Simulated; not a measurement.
**Ac2O3: photoexcited carriers and the lattice**

Aim: how do the phonons, stress and gap of Ac2O3 respond when electrons are lifted over the gap?

Method: DFT PBEsol, scalar-relativistic, plane waves, PAW.

The database entry behind the starting cell is an old determination (1949), so it need not match the best structure at ambient conditions.

**1. Starting point**

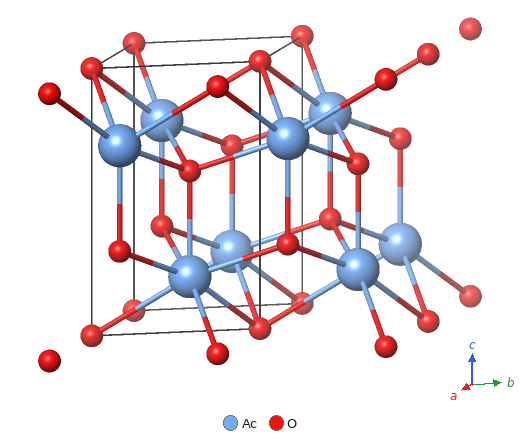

Start, viewed slightly off an axis; actinium blue, oxygen red. 2×2×1 cells are drawn. Bonds to atoms that aren't drawn are left out. Some periodic images of atoms are drawn too.

Coordinates:

```cif
data_structure
_symmetry_space_group_name_H-M 'P 1'
_symmetry_Int_Tables_number 1
_cell_length_a 4.0800
_cell_length_b 4.0800
_cell_length_c 6.3000
_cell_angle_alpha 90.000
_cell_angle_beta 90.000
_cell_angle_gamma 120.000
_cell_volume 90.82
loop_
_atom_site_label
_atom_site_type_symbol
_atom_site_fract_x
_atom_site_fract_y
_atom_site_fract_z
_atom_site_occupancy
Ac1 Ac 0.33333 0.66667 0.23500 1
Ac2 Ac 0.66667 0.33333 0.76500 1
O3 O 0.00000 0.00000 0.00000 1
O4 O 0.33333 0.66667 0.63000 1
O5 O 0.66667 0.33333 0.37000 1
```

**2. The cell as tabulated**

The cell keeps its given size, so that the results do not carry the functional's error in volume. The ions relax in it.

The input, input.yaml:

```yaml
crystal:
  lattice:
    - [4.08, 0.0, 0.0]
    - [-2.04, 3.533384, 0.0]
    - [0.0, 0.0, 6.3]
  atoms:
    - { symbol: Ac, position: [0.333333, 0.666667, 0.235] }
    - { symbol: Ac, position: [0.666667, 0.333333, 0.765] }
    - { symbol: O, position: [0.0, 0.0, 0.0] }
    - { symbol: O, position: [0.333333, 0.666667, 0.63] }
    - { symbol: O, position: [0.666667, 0.333333, 0.37] }
kpoints:
  mp_grid: { grid: [6, 6, 4] }
hamiltonian:
  xc: pbesol
scf:
  occupations: { method: gaussian, width: 0.02 }
output:
  forces: true
  stress: true
  eigenvalues: true
  populations: true
relax:
  adjacent_minimum: "off"
  f_tol: 0.001
  max_steps: 60
```

On the command line:

```sh
dft run input.yaml --threads 4 --pin off --max-ram 9216MiB --backend cpu --events-out ev --progress --plain --runs-dir out
```

Numbers of over 12 decimals in the logs are rounded to 6 here.

What it wrote:

```text
Warning: the atoms were moved onto the symmetric positions of the space group found under crystal.symmetry.tolerance 1.0e-5 (fractional; no operation is sought that the atoms, as they stand in a round, miss by more than twice it, and no atom is moved by as much as it), and the run uses the moved positions. Before a round's move an operation carried an atom to 4.08e-6 Å from where it should land, the largest such dist [...]
Warning: output.stress: scf.convergence.dr2_threshold = 1e-9 eV (the default of a walk held to its f_tol) is looser than the 5e-10 eV advised for a printed stress (1e-10 eV for each atom of the cell: 5). What an SCF threshold leaves in a stress goes as its square root, and in the free energy as the threshold itself, and one threshold admits the most on a small cell: [figures from the program's tests cut] Every solve  [...]
Ac: projections on atomic orbitals take those of the free atom [Xe 4f14] 5d10 5f0 6s2 6p6 6d1 7s2, of charge +0.00 (hamiltonian.pseudopotentials.projection_atoms); the dataset's partial waves leave at most 8.6e-6 of an orbital's norm unspanned inside its sphere
Engine: dft, aarch64-unknown-linux-gnu
Pseudopotentials: kind: paw
Pseudopotential: Ac, paw, valence charge 21, recommended cutoff 590 eV (normal), Ac.paw
Pseudopotential: O, paw, valence charge 6, recommended cutoff 420 eV (normal), O.paw
Functional definition: PBEsol
  exchange = pbesol_x
  correlation = pbesol_c
Crystal: 5 atoms, lattice volume = 90.822 Å³
Basis set: ecut = 590 eV, 2917 PW (Γ), exchange–correlation on 80×80×120 points (8 copies of the dense FFT grid, shifted against one another)
Bands: 36, of which v1, the nominal top of the filled ones, is band 30 counted from 1 (29 counted from 0)
Symmetry: 12 space group operations
Space group: P-3m1 (ITA 164), of the structure as read, at distance tolerance 4.5e-5 Å
k-points: 24 of 144
Non-local potential: Ac, projectors of the file, l = 0: 3, l = 1: 3, l = 2: 3, l = 3: 3
Non-local potential: O, projectors of the file, l = 0: 2, l = 1: 2, l = 2: 1
PAW form: soft (Blöchl's): semilocal exchange-correlation on the pseudo side does not see the compensation charge
PAW frozen core: Ac, regenerated for the run's functional, and the local potential with it (the file was generated under x = pbe(κ = 0.804, μ = 0.219515), c = pbe(β = 0.066725))
PAW frozen core: O, regenerated for the run's functional, and the local potential with it (the file was generated under x = pbe(κ = 0.804, μ = 0.219515), c = pbe(β = 0.066725))
PAW one-centre angular grid: Ac, 590 points (default); XC on 64 Gauss nodes
PAW one-centre angular grid: O, 110 points (default); XC on 64 Gauss nodes
Initial density: superposition of atomic densities (chi_scale 0.1, normalization cell, long waves kept (reshape's long-wave potential 0.07 eV rms))
Initial wavefunctions: pseudopotential atomic-orbital guess
Functional: x = pbesol(κ = 0.804, μ = 0.123457), c = pbesol(β = 0.046)
SCF iter   1: F=—  HF=-33410.505655 eV  |F-HF|=—  |Δ(HF+E_count)|=         —  Δρ=1.01e-1  dr2=9.33e0  ethr=3.10e-3  ⟨swp⟩=15.8  Hψ=5469  notcnv=0
preconditioner: auto → Resta (q_TF=auto, 2.546 Å⁻¹)  ε∞=4.6  [insulator: Δε(μ)=2.071 eV  Ē_g=12.335 eV  σ=0.020 eV  W_gap=1.00  n_scr=22 (ndim 8)  ℏωp=23.4 eV  f_vac=0.000  D(μ)=0.00/eV (n_scr^D=0)  ε∞_Penn≈4.6]
SCF iter   2: F=—  HF=-33408.713686 eV  |F-HF|=—  |Δ(HF+E_count)|=    1.79e0  Δρ=4.08e-2  dr2=1.82e0  ethr=3.10e-3  ⟨swp⟩=4.7  Hψ=2016  notcnv=0  defer=39
SCF iter   3: F=—  HF=-33408.380922 eV  |F-HF|=—  |Δ(HF+E_count)|=   3.33e-1  Δρ=1.84e-2  dr2=4.88e-1  ethr=3.03e-3  ⟨swp⟩=2.2  Hψ=1215  notcnv=0  defer=39
SCF iter   4: F=—  HF=-33408.260113 eV  |F-HF|=—  |Δ(HF+E_count)|=   1.21e-1  Δρ=5.92e-3  dr2=4.73e-2  ethr=8.13e-4  ⟨swp⟩=4.0  Hψ=1463  notcnv=0  defer=39
SCF iter   5: F=—  HF=-33408.259627 eV  |F-HF|=—  |Δ(HF+E_count)|=   4.86e-4  Δρ=4.65e-3  dr2=1.93e-2  ethr=7.88e-5  ⟨swp⟩=3.5  Hψ=1505  notcnv=0  defer=38
SCF iter   6: F=—  HF=-33408.258141 eV  |F-HF|=—  |Δ(HF+E_count)|=   1.49e-3  Δρ=1.13e-3  dr2=1.09e-3  ethr=3.22e-5  ⟨swp⟩=2.7  Hψ=1484  notcnv=0  defer=38
SCF iter   7: F=—  HF=-33408.259048 eV  |F-HF|=—  |Δ(HF+E_count)|=   9.07e-4  Δρ=2.32e-4  dr2=6.29e-5  ethr=1.81e-6  ⟨swp⟩=2.0  Hψ=1186  notcnv=0  defer=38
SCF iter   8: F=—  HF=-33408.259117 eV  |F-HF|=—  |Δ(HF+E_count)|=   6.94e-5  Δρ=7.11e-5  dr2=4.64e-6  ethr=1.05e-7  ⟨swp⟩=2.0  Hψ=1271  notcnv=0  defer=38
SCF iter   9: F=—  HF=-33408.259122 eV  |F-HF|=—  |Δ(HF+E_count)|=   4.99e-6  Δρ=1.65e-5  dr2=2.31e-7  ethr=7.74e-9  ⟨swp⟩=2.3  Hψ=1384  notcnv=0  defer=38
SCF iter  10: F=-33408.259122 eV  HF=-33408.259122 eV  |F-HF|=5.60e-10  |Δ(HF+E_count)|=   7.13e-8  Δρ=3.05e-6  dr2=6.08e-9  ethr=1.67e-10  ⟨swp⟩=17.0  Hψ=5575  notcnv=0
SCF 1 converged in 10 iterations: F = -33408.259122 eV  dr2 = 6.08e-9
  greatest PAW one-centre occupation: 0.994 electrons in one spin orbital (limit 2), on the Ac atom at site 1 (counted from 0), in its partial waves of l = 2
relax step   1: F+E_penalty+E_count = -33408.25912213 eV  Δ(F+E_penalty+E_count) = +0.000e0 eV  max|allowed force component| = 1.742e0 eV/Å  Δτ_max = 0.0000 Å  (10 SCF iters, dr2 threshold 1.00e-7 eV, accepted)
Initial density: handed on by an earlier stage of this run
Initial wavefunctions: those handed on with the density
iter 1 solved again at ethr=2.46e-3 eV; its pass at ethr=3.10e-3 eV (dr2=1.48e0 eV) is discarded
SCF iter   1: F=—  HF=-33408.466988 eV  |F-HF|=—  |Δ(HF+E_count)|=         —  Δρ=3.09e-2  dr2=1.53e0  ethr=2.46e-3  ⟨swp⟩=1.0  Hψ=5119  notcnv=0
preconditioner: auto → Resta (q_TF=auto, 2.546 Å⁻¹)  ε∞=4.1  [insulator: Δε(μ)=2.004 eV  Ē_g=13.280 eV  σ=0.020 eV  W_gap=1.00  n_scr=22 (ndim 8)  ℏωp=23.4 eV  f_vac=0.028  D(μ)=0.00/eV (n_scr^D=0)  ε∞_Penn≈4.1]
SCF iter   2: F=—  HF=-33408.141214 eV  |F-HF|=—  |Δ(HF+E_count)|=   3.26e-1  Δρ=1.55e-2  dr2=2.18e-1  ethr=2.46e-3  ⟨swp⟩=3.4  Hψ=1424  notcnv=0  defer=4
SCF iter   3: F=—  HF=-33408.093355 eV  |F-HF|=—  |Δ(HF+E_count)|=   4.79e-2  Δρ=8.77e-3  dr2=7.29e-2  ethr=3.64e-4  ⟨swp⟩=3.1  Hψ=1628  notcnv=0  defer=38
SCF iter   4: F=—  HF=-33408.080260 eV  |F-HF|=—  |Δ(HF+E_count)|=   1.31e-2  Δρ=2.14e-3  dr2=2.72e-3  ethr=1.21e-4  ⟨swp⟩=3.4  Hψ=1383  notcnv=0  defer=38
SCF iter   5: F=—  HF=-33408.080297 eV  |F-HF|=—  |Δ(HF+E_count)|=   3.66e-5  Δρ=8.80e-4  dr2=5.87e-4  ethr=4.53e-6  ⟨swp⟩=3.5  Hψ=1892  notcnv=0  defer=35
SCF iter   6: F=—  HF=-33408.080352 eV  |F-HF|=—  |Δ(HF+E_count)|=   5.55e-5  Δρ=3.00e-4  dr2=1.00e-4  ethr=1.67e-7  ⟨swp⟩=13.8  Hψ=5374  notcnv=0
SCF iter   7: F=-33408.080410 eV  HF=-33408.080405 eV  |F-HF|=5.15e-6  |Δ(HF+E_count)|=   5.26e-5  Δρ=6.84e-5  dr2=5.76e-6  ethr=1.67e-7  ⟨swp⟩=6.2  Hψ=3883  notcnv=0
SCF 2 converged in 7 iterations: F = -33408.080410 eV  dr2 = 5.76e-6
relax step   2: F+E_penalty+E_count = -33408.08041011 eV  Δ(F+E_penalty+E_count) = +1.787e-1 eV  max|allowed force component| = 2.890e0 eV/Å  Δτ_max = 0.1950 Å  (7 SCF iters, dr2 threshold 1.00e-4 eV, rejected (line search))
iter 1 solved again at ethr=9.90e-4 eV; its pass at ethr=3.10e-3 eV (dr2=5.94e-1 eV) is discarded
SCF iter   1: F=—  HF=-33408.592114 eV  |F-HF|=—  |Δ(HF+E_count)|=         —  Δρ=1.98e-2  dr2=5.97e-1  ethr=9.90e-4  ⟨swp⟩=1.0  Hψ=4681  notcnv=0  defer=14
preconditioner: auto → Resta (q_TF=auto, 2.546 Å⁻¹)  ε∞=4.2  [insulator: Δε(μ)=3.307 eV  Ē_g=13.014 eV  σ=0.020 eV  W_gap=1.00  n_scr=22 (ndim 8)  ℏωp=23.4 eV  f_vac=0.048  D(μ)=0.00/eV (n_scr^D=0)  ε∞_Penn≈4.2]
SCF iter   2: F=—  HF=-33408.471872 eV  |F-HF|=—  |Δ(HF+E_count)|=   1.20e-1  Δρ=9.40e-3  dr2=7.05e-2  ethr=9.90e-4  ⟨swp⟩=3.0  Hψ=1322  notcnv=0  defer=14
SCF iter   3: F=—  HF=-33408.456039 eV  |F-HF|=—  |Δ(HF+E_count)|=   1.58e-2  Δρ=4.46e-3  dr2=1.92e-2  ethr=1.17e-4  ⟨swp⟩=3.1  Hψ=1572  notcnv=0  defer=35
SCF iter   4: F=—  HF=-33408.452712 eV  |F-HF|=—  |Δ(HF+E_count)|=   3.33e-3  Δρ=1.14e-3  dr2=5.90e-4  ethr=3.20e-5  ⟨swp⟩=3.1  Hψ=1361  notcnv=0  defer=35
SCF iter   5: F=—  HF=-33408.452832 eV  |F-HF|=—  |Δ(HF+E_count)|=   1.20e-4  Δρ=4.70e-4  dr2=1.54e-4  ethr=9.84e-7  ⟨swp⟩=2.7  Hψ=1445  notcnv=0  defer=35
SCF iter   6: F=—  HF=-33408.452893 eV  |F-HF|=—  |Δ(HF+E_count)|=   6.13e-5  Δρ=1.48e-4  dr2=2.33e-5  ethr=2.57e-7  ⟨swp⟩=2.0  Hψ=1163  notcnv=0  defer=35
SCF iter   7: F=—  HF=-33408.452931 eV  |F-HF|=—  |Δ(HF+E_count)|=   3.72e-5  Δρ=3.27e-5  dr2=1.48e-6  ethr=3.88e-8  ⟨swp⟩=2.0  Hψ=1236  notcnv=0  defer=35
SCF iter   8: F=-33408.452932 eV  HF=-33408.452932 eV  |F-HF|=4.07e-8  |Δ(HF+E_count)|=   1.57e-6  Δρ=7.64e-6  dr2=7.99e-8  ethr=1.67e-10  ⟨swp⟩=13.2  Hψ=4973  notcnv=0
SCF 3 converged in 8 iterations: F = -33408.452932 eV  dr2 = 7.99e-8
relax step   3: F+E_penalty+E_count = -33408.45293219 eV  Δ(F+E_penalty+E_count) = -1.938e-1 eV  max|allowed force component| = 1.648e-1 eV/Å  Δτ_max = 0.0805 Å  (8 SCF iters, dr2 threshold 1.00e-7 eV, accepted)
[...]
relax step   4: F+E_penalty+E_count = -33408.45530701 eV  Δ(F+E_penalty+E_count) = -2.375e-3 eV  max|allowed force component| = 1.338e-1 eV/Å  Δτ_max = 0.0052 Å  (4 SCF iters, dr2 threshold 1.70e-6 eV, accepted)
[...]
relax step   5: F+E_penalty+E_count = -33408.45880978 eV  Δ(F+E_penalty+E_count) = -3.503e-3 eV  max|allowed force component| = 7.984e-3 eV/Å  Δτ_max = 0.0197 Å  (6 SCF iters, dr2 threshold 1.12e-6 eV, accepted)
[...]
relax step   6: F+E_penalty+E_count = -33408.45881902 eV  Δ(F+E_penalty+E_count) = -9.240e-6 eV  max|allowed force component| = 5.027e-4 eV/Å  Δτ_max = 0.0012 Å  (5 SCF iters, dr2 threshold 3.98e-9 eV, accepted)
iter 1 solved again at ethr=3.16e-12 eV; its pass at ethr=3.10e-3 eV (dr2=1.90e-9 eV) is discarded
SCF iter   1: F=—  HF=-33408.458815 eV  |F-HF|=—  |Δ(HF+E_count)|=         —  Δρ=1.45e-6  dr2=1.90e-9  ethr=3.16e-12  ⟨swp⟩=2.1  Hψ=2584  notcnv=0
SCF iter   2: F=-33408.458819 eV  HF=-33408.458819 eV  |F-HF|=6.77e-10  |Δ(HF+E_count)|=   4.08e-6  Δρ=8.45e-7  dr2=9.41e-10  ethr=1.67e-12  ⟨swp⟩=3.0  Hψ=3387  notcnv=0
SCF 7 converged in 2 iterations: F = -33408.458819 eV  dr2 = 9.41e-10
relax step   7: F+E_penalty+E_count = -33408.45881903 eV  Δ(F+E_penalty+E_count) = -2.256e-10 eV  max|allowed force component| = 5.133e-4 eV/Å  Δτ_max = 0.0000 Å  (2 SCF iters, accepted)
SCF converged after 2 iterations
Free energy (F): -33408.458819 eV
Harris-Foulkes:  -33408.458819 eV  (|F-HF|=6.77e-10)
Internal energy: -33408.458819 eV  (E = F + TS)
E sigma→0 (E₀):  -33408.458819 eV
Fermi energy:    13.533876 eV
--- Per-component energies (eV) ---
  E_band       = -1094.887498
  E_kinetic    = 1323.393000
  E_local      = -7016.407364  (includes V_loc(G=0)·N_el)
  E_nonlocal   = 1414.504342
  E_hartree    = 2449.104284
  E_xc         = -1450.423567
  E_vxc        = -733.727186  (∫ρ·V_xc dr)
  E_paw        = -23414.367600  (= ΣΔE_a)
  E_vpaw       = -980.861698  (= ΣTr[D̂ρ^β])
  E_aug_tail   = 0.002121  (compensation charges beyond the density's cutoff)
  E_ewald      = -6714.845517
  E_core_change = 0.581482  (= ΣΔE_core)
  E_smearing   = -0.000000  (= −TS)
  E_closure    = -0.000000  (closes the sum)
  Σ components = -33408.458819   (vs F -33408.458819, Δ=0.00e0)
--- Forces (eV/Å), atoms counted from 1 ---
  atom   1  Ac    -0.00000000     0.00000000     0.00051330
  atom   2  Ac     0.00000000    -0.00000000    -0.00051330
  atom   3  O      0.00000000    -0.00000000     0.00000000
  atom   4  O      0.00000000     0.00000000    -0.00001657
  atom   5  O      0.00000000    -0.00000000     0.00001657
  max |Σ_I F_I| component: 2.78e-17 eV/Å
--- Stress (GPa, compression-positive) ---
       -2.008768      -0.000000      -0.000000
       -0.000000      -2.008768      -0.000000
       -0.000000      -0.000000      -1.919884
  P = ⅓ Tr σ = -1.9791 GPa (-19.791 kbar)
--- Band table (eV; the first three rows and the last of 24) ---
  k-point 0: bands = [... 26 lower, 9.9313, 11.3255, 11.3255, 11.5506, 15.2585, 16.8404, 16.8404, 17.1398, ... 2 higher]
  k-point 1: bands = [... 26 lower, 10.3347, 11.1699, 11.3904, 11.3904, 15.8587, 17.0055, 17.0055, 17.3248, ... 2 higher]
  k-point 2: bands = [... 26 lower, 10.4784, 10.7959, 11.4612, 11.4612, 16.7087, 17.2030, 17.2030, 17.3645, ... 2 higher]
  k-point 23: bands = [... 26 lower, 11.4628, 11.5577, 11.5577, 11.6004, 16.1548, 17.1997, 17.6903, 17.6903, ... 2 higher]
--- Relaxed structure (7 steps of the walk, 6 accepted, 0 SCFs on fresh bases) ---
  F+E_penalty+E_count = -33408.45881903 eV   max|allowed force component| = 5.133e-4 eV/Å
  atoms:
    - { symbol: Ac, position: [0.333333, 0.666667, 0.245956] }
    - { symbol: Ac, position: [0.666667, 0.333333, 0.754044] }
    - { symbol: O, position: [0, 0, 0] }
    - { symbol: O, position: [0.333333, 0.666667, 0.643632] }
    - { symbol: O, position: [0.666667, 0.333333, 0.356368] }
--- Löwdin populations: 5 sites ---
  site symbol       q [e]
     0     Ac     20.3205
     1     Ac     20.3205
     2      O      6.5194
     3      O      6.3826
     4      O      6.3826
  spilling = 0.001243 (of n_electrons = 60.000000)
```

Wall time 20 s (4 threads of Arm Neoverse V1, shared host); peak memory 0.66 GiB; 77 s of CPU time.

The steps of the relaxation:

| step | energy less that of the first step (eV) | largest force component (eV/Å) |
| --- | --- | --- |
| 1 | 0.0000 | 1.7420 |
| 2 | 0.1787 | 2.8903 |
| 3 | -0.1938 | 0.1648 |
| 4 | -0.1962 | 0.1338 |
| 5 | -0.1997 | 0.0080 |
| 6 | -0.1997 | 0.0005 |
| 7 | -0.1997 | 0.0005 |

Relaxation step 2 was tried and not accepted.

Forces are held to the 12 operations that the run works with; a distortion that breaks them can't arise in this run.

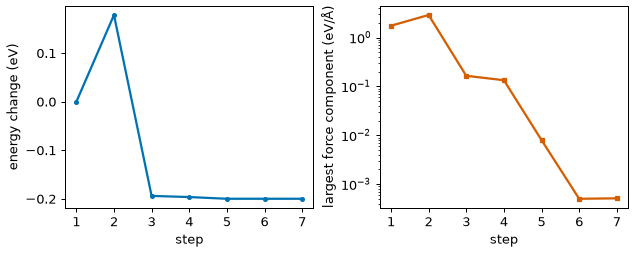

Energy and largest force along the relaxation.

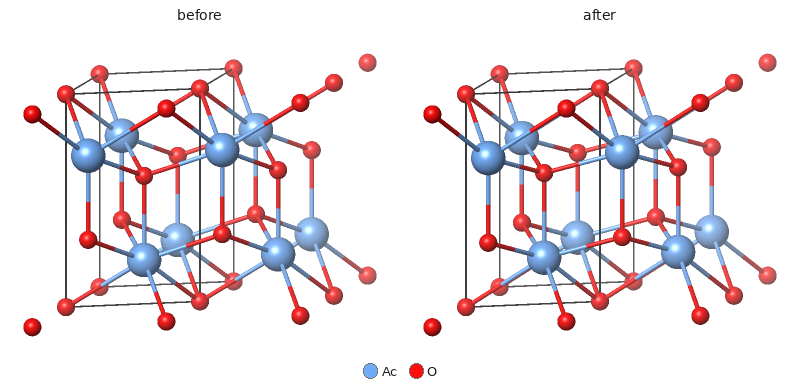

The structure before and after the relaxation, drawn at the same scale. Bonds to atoms that aren't drawn are left out.

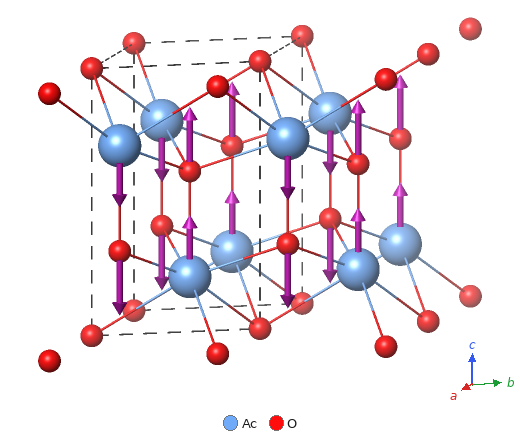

Displacements in the relaxation, exaggerated; the longest in the cell stands for 0.09 Å. Bonds to atoms that aren't drawn are left out. 2×2×1 cells are drawn. Some periodic images of atoms are drawn too.

The atoms that moved most (Å):

| atom | dx | dy | dz | length |
| --- | --- | --- | --- | --- |
| O4 | 0.000 | 0.000 | 0.086 | 0.086 |
| O5 | 0.000 | 0.000 | -0.086 | 0.086 |
| Ac1 | 0.000 | 0.000 | 0.069 | 0.069 |
| Ac2 | 0.000 | 0.000 | -0.069 | 0.069 |

The relaxed structure:

```cif
data_structure
_symmetry_space_group_name_H-M 'P 1'
_symmetry_Int_Tables_number 1
_cell_length_a 4.0800
_cell_length_b 4.0800
_cell_length_c 6.3000
_cell_angle_alpha 90.000
_cell_angle_beta 90.000
_cell_angle_gamma 120.000
_cell_volume 90.82
loop_
_atom_site_label
_atom_site_type_symbol
_atom_site_fract_x
_atom_site_fract_y
_atom_site_fract_z
_atom_site_occupancy
Ac1 Ac 0.33333 0.66667 0.24596 1
Ac2 Ac 0.66667 0.33333 0.75404 1
O3 O 0.00000 0.00000 0.00000 1
O4 O 0.33333 0.66667 0.64363 1
O5 O 0.66667 0.33333 0.35637 1
```

This step gave:

- free energy: -33408.4588 eV
- pressure: -1.979 GPa
- energy per atom: -6681.6918 eV
- volume per atom: 18.16 Å³/atom
- VBM k: 0, -0.5, -0.5
- CBM k: 0, 0, 0
- gap on the ground-state mesh: 3.449 eV
- direct gap on the ground-state mesh: 3.708 eV

The relaxation ends 40 meV an atom lower, with a largest force component of 5.1e-4 eV/Å.

**3. Self-consistent run, excited electrons 0 e/cell**

A single point: the atoms stay put, and the electrons are solved self-consistently.

The input, input.yaml:

```yaml
crystal:
  lattice:
    - [4.0800002036, 0.0, 0.0]
    - [-2.0400001018, 3.5333838237, 0.0]
    - [0.0, 0.0, 6.3]
  atoms:
    - { symbol: Ac, position: [0.3333333333, 0.6666666667, 0.2459560905] }
    - { symbol: Ac, position: [0.6666666667, 0.3333333333, 0.7540439095] }
    - { symbol: O, position: [0.0, 0.0, 0.0] }
    - { symbol: O, position: [0.3333333333, 0.6666666667, 0.6436315944] }
    - { symbol: O, position: [0.6666666667, 0.3333333333, 0.3563684056] }
kpoints:
  mp_grid: { grid: [9, 9, 6] }
hamiltonian:
  xc: pbesol
scf:
  occupations: { method: fermi_dirac, width: 0.026 }
  n_extra_bands: 11
output:
  forces: true
  stress: true
  eigenvalues: true
  populations: true
```

What it wrote:

```text
[...]
Crystal: 5 atoms, lattice volume = 90.822 Å³
Basis set: ecut = 590 eV, 2917 PW (Γ), exchange–correlation on 80×80×120 points (8 copies of the dense FFT grid, shifted against one another)
Bands: 41, of which v1, the nominal top of the filled ones, is band 30 counted from 1 (29 counted from 0)
Symmetry: 12 space group operations
[...]
k-points: 62 of 486
[...]
SCF iter   1: F=—  HF=-33410.620356 eV  |F-HF|=—  |Δ(HF+E_count)|=         —  Δρ=9.82e-2  dr2=8.73e0  ethr=3.10e-3  ⟨swp⟩=12.7  Hψ=16292  notcnv=0  defer=14
[...]
SCF iter   9: F=-33408.458845 eV  HF=-33408.458845 eV  |F-HF|=2.90e-9  |Δ(HF+E_count)|=   5.08e-8  Δρ=3.43e-6  dr2=9.35e-9  ethr=1.67e-10  ⟨swp⟩=20.2  Hψ=19690  notcnv=0
SCF 1 converged in 9 iterations: F = -33408.458845 eV  dr2 = 9.35e-9
[...]
SCF converged after 9 iterations
Free energy (F): -33408.458845 eV
[...]
Internal energy: -33408.458845 eV  (E = F + TS)
E sigma→0 (E₀):  -33408.458845 eV
Fermi energy:    13.576209 eV
[...]
--- Forces (eV/Å), atoms counted from 1 ---
  atom   1  Ac     0.00000000    -0.00000000     0.00071383
  atom   2  Ac     0.00000000     0.00000000    -0.00071383
  atom   3  O     -0.00000000     0.00000000     0.00000000
  atom   4  O      0.00000000    -0.00000000    -0.00000353
  atom   5  O      0.00000000     0.00000000     0.00000353
  max |Σ_I F_I| component: 1.85e-17 eV/Å
--- Stress (GPa, compression-positive) ---
       -2.008641      -0.000000      -0.000000
       -0.000000      -2.008641      -0.000000
       -0.000000      -0.000000      -1.919649
  P = ⅓ Tr σ = -1.9790 GPa (-19.790 kbar)
--- Band table (eV; the first three rows and the last of 62) ---
  k-point 0: bands = [... 26 lower, 9.9313, 11.3254, 11.3254, 11.5506, 15.2584, 16.8403, 16.8403, 17.1398, ... 7 higher]
  k-point 1: bands = [... 26 lower, 10.2228, 11.3569, 11.3571, 11.3571, 15.5541, 16.9199, 16.9199, 17.1949, ... 7 higher]
  k-point 2: bands = [... 26 lower, 10.4143, 10.9848, 11.4251, 11.4251, 16.1987, 17.0989, 17.0989, 17.5429, ... 7 higher]
  k-point 61: bands = [... 26 lower, 11.4628, 11.5576, 11.5576, 11.6003, 16.1548, 17.1997, 17.6903, 17.6903, ... 7 higher]
--- Löwdin populations: 5 sites ---
  site symbol       q [e]
     0     Ac     20.3205
     1     Ac     20.3205
     2      O      6.5193
     3      O      6.3825
     4      O      6.3825
  spilling = 0.001242 (of n_electrons = 60.000000)
```

The job ended after 11 s (4 threads; peak memory 0.77 GiB).

Numbers from this step:

```yaml
vbm_k: 0.3333, 0.3333, 0
gap_on_the_ground_state_mesh: 3.455 eV
```

At this level the gap is 3.46 eV on the k-mesh of the self-consistent run, which can miss the band edges.

(Continued in part 2 of 2.)

[Launcher and loader lines and one remark on files are left out of these logs.]

[Logs are printed without paths, hosts, clocks, repeated set-up lines and the standing remarks that a program may print on its own settings, such as how far it seeks lower states.]

[Hosts, paths, dates, database ids (printed as entryN), source tags and the programs' standing remarks are cut or masked in the printed files.]
